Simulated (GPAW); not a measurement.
System: zincblende ZnSe, space group F-43m, 2 atoms in the primitive cell; cubic a = 5.668 Å. Starting point: PBEsol, PAW data sets generated in the run's folder for this functional, no spin polarisation, no spin-orbit coupling, 4×4×4 k mesh, 450 eV cutoff, Fermi-Dirac smearing of 0.001 eV (GPAW). Many-body step: G0W0 with response cutoff 200 eV, frequency model plasmon pole and response bands 292, extrapolated in the response cutoff.

In PBEsol the smallest gap over these k points is 1.16 eV, with direct gaps of 1.16 eV at Γ.

Question: What does G0W0 give?

Answer: Over the k points that were corrected, the smallest gap goes from 1.16 eV in PBEsol (direct at Γ) to 2.33 eV in G0W0 (direct at Γ), a change of +1.17 eV (+100 %). The quasiparticle weight (renormalisation factor) lies between 0.78 and 0.81 for the top filled and first empty levels.

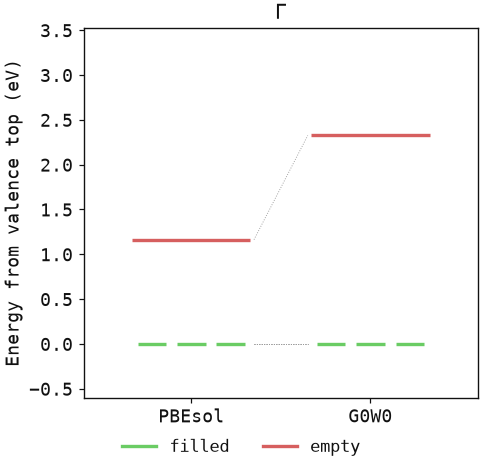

Levels at Γ in PBEsol and in G0W0, each set counted from its own valence top. Degenerate partners of corrected states are drawn at the same energy.

```
k point  PBEsol direct gap (eV)  G0W0 direct gap (eV)
      Γ                    1.16                  2.33
```

The k mesh is coarse (spacing up to 0.48 Å⁻¹), so the values aren't converged. The quasiparticle gap is taken among the few k points that were corrected. The long-wavelength limit can be off by several per cent where d states take part. Spin-orbit coupling is left out, which matters for Se. The mesh is finite, so these values aren't fully converged.

Timing: the GPAW run behind this (2 atoms in its input) needed 4.6 min (wall time) on one thread of Arm Neoverse V1. The host was shared, so the time is rough.
